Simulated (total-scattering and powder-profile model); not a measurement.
# G(r) of LiTi₂O₄ with X-rays and with neutrons

LiTi₂O₄ in the cubic space group Fd3̄m, a = 8.391 Å. Both functions were computed from this structure, cut at Q = 30 Å⁻¹.

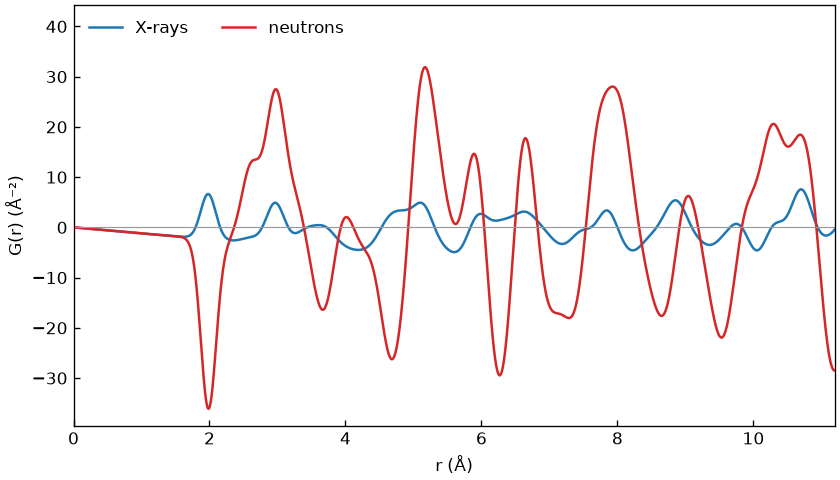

Every pair of atoms contributes at the same distance to both curves, but not with the same weight, since it counts by the product of what both atoms scatter. O–O pairs, nearest at 2.61 Å, have a weight of 0.50 with X-rays and 7.92 with neutrons (1 would be a pair of average scatterers). X-rays weigh atoms by their electrons (Ti 22, O 8 and Li 3), neutrons by nuclear scattering lengths (Ti −3.4 fm, O 5.8 fm and Li −1.9 fm).
